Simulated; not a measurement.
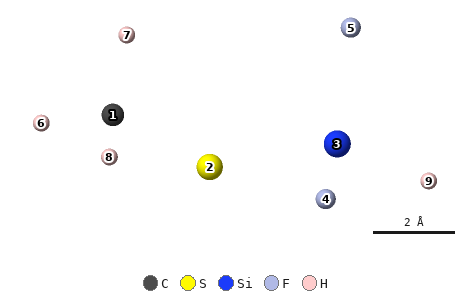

Fig. 1: The input geometry (ball-and-stick view, seen at an oblique angle; atoms are numbered from 1 in the order of the input). Sticks are drawn by distance; a stretched bond gets none, so the picture shows separate pieces.

# Run report: CH4F2SSi, single-point calculation

- system: CH4F2SSi
- method: RKS CAM-B3LYP-d3bjatm/6-31G

Some settings of this run were made unusual or wrong on purpose. The geometry comes from this level: PBE0-D4/def2-TZVP. Figures and captions count atoms from 1; the log counts them from 0 in places.

**Input file**
```yaml
crystal:
  periodic: [false, false, false]
  atoms:
    - {symbol: C, position_ang: [0.360146, -1.836185, -2.193715]}
    - {symbol: S, position_ang: [1.457555, -1.789945, 1.070544]}
    - {symbol: Si, position_ang: [-0.177835, 1.612017, 2.250604]}
    - {symbol: F, position_ang: [-3.159400, 1.571185, 1.897046]}
    - {symbol: F, position_ang: [0.745666, 3.914132, 0.558372]}
    - {symbol: H, position_ang: [1.103729, -3.565832, -3.024030]}
    - {symbol: H, position_ang: [1.089738, -0.218156, -3.233488]}
    - {symbol: H, position_ang: [-1.694963, -1.876204, -2.273866]}
    - {symbol: H, position_ang: [0.442606, 2.101491, 4.916217]}
basis:
  gaussian: {orbitals: 6-31G}
hamiltonian: {xc: {name: CAM-B3LYP}, dispersion: d3bjatm}
accuracy: high
output: {forces: true}
```

Launched with:
```bash
dft run in.yaml --threads 4 --pin off --events-out ev --progress --plain --max-ram 10444MiB
```

**What the program printed**
```
Functional definition: CAM-B3LYP
  name "CAM-B3LYP"
  cite "Yanai, Tew & Handy, Chem. Phys. Lett. 393, 51 (2004) doi:10.1016/j.cplett.2004.06.011"
  cite "Iikura, Tsuneda, Yanai & Hirao, J. Chem. Phys. 115, 3540 (2001) doi:10.1063/1.1383587"
  cite "Becke, Phys. Rev. A 38, 3098 (1988) doi:10.1103/PhysRevA.38.3098"
  cite "Lee, Yang & Parr, Phys. Rev. B 37, 785 (1988) doi:10.1103/PhysRevB.37.785"
  cite "Vosko, Wilk & Nusair, Can. J. Phys. 58, 1200 (1980) doi:10.1139/p80-159"
  parameter alpha = 0.19
  parameter beta = 0.46
  parameter omega = 0.33/bohr
  parameter ac = 0.81
  # Exact exchange under (alpha + beta erf(omega r))/r, Becke's under what is left of 1/r.
  exchange = (1 - alpha - beta)*b88_x + beta*b88_x_sr(omega) + alpha*exact_x + beta*exact_x_lr(omega)
  correlation = (1 - ac)*vwn5_c + ac*lyp_c
1251 factors; integrals over basis functions are off by at most 1.4e-8 eV
524 factors; integrals over basis functions are off by at most 4.0e-9 eV
mean field evaluation 1: about -25185.1520 eV, gradient 7.9e1 eV
mean field evaluation 2: about -24476.2323 eV, gradient 3.3e2 eV
mean field evaluation 4: about -24556.1498 eV, gradient 2.6e2 eV
mean field evaluation 8: about -25214.6763 eV, gradient 2.3e0 eV
mean field evaluation 16: about -25214.7534 eV, gradient 1.1e-6 eV
mean field evaluation 32: about -25214.6924 eV, gradient 1.3e0 eV
mean field -25214.75343893 eV, -926.6250977069 hartree, gradient 2.3e-8 eV, S^2 0.000000; 6 other end points of the search recorded, 0 dependent functions left out
the calculation of the forces begins
reference -25214.75346768 eV, -926.6250987633 hartree; 29, 29 occupied and 32, 32 virtual orbitals, 1251 factors
Total energy: -25214.88676648 eV, -926.6299974041 hartree
Atom 0 at     0.360146    -1.836185    -2.193715 Å, force    -0.626155    -0.291947    -2.320400 eV/Å
Atom 1 at     1.457555    -1.789945     1.070544 Å, force    -0.816495     0.747239    -1.067765 eV/Å
Atom 2 at    -0.177835     1.612017     2.250604 Å, force    -0.755792     1.276407     0.028713 eV/Å
Atom 3 at    -3.159400     1.571185     1.897046 Å, force     2.263063    -0.002392     0.274656 eV/Å
Atom 4 at     0.745666     3.914132     0.558372 Å, force    -0.671033    -1.762795     1.280640 eV/Å
Atom 5 at     1.103729    -3.565832    -3.024030 Å, force    -1.171418     2.834576     1.497360 eV/Å
Atom 6 at     1.089738    -0.218156    -3.233488 Å, force    -1.140654    -2.596116     1.854221 eV/Å
Atom 7 at    -1.694963    -1.876204    -2.273866 Å, force     3.373472     0.091886     0.298673 eV/Å
Atom 8 at     0.442606     2.101491     4.916217 Å, force    -0.454988    -0.296858    -1.846099 eV/Å
Dipole moment:     0.689995    -1.584562    -0.752961 e Å
```

**What the run reported**

```tsv
quantity	value
outcome	converged
total energy	−25214.8868 eV
mean-field energy	−25214.7535 eV
dispersion energy	−0.1333 eV
SCF solution under orbital rotations	stable
largest force (length of the vector)	3.413 eV/Å
dipole moment	9.05 D
hardware	4 threads of AMD EPYC, 15 GiB of memory available, shared host
wall time	4.5 s (CPU time 15 s)
peak memory	0.24 GiB
```

**What went wrong**

The input was spoiled on purpose: the coordinates are scaled as if typed in the wrong unit. The run converged all the same; its numbers are those of the faulty input and shouldn't be used.
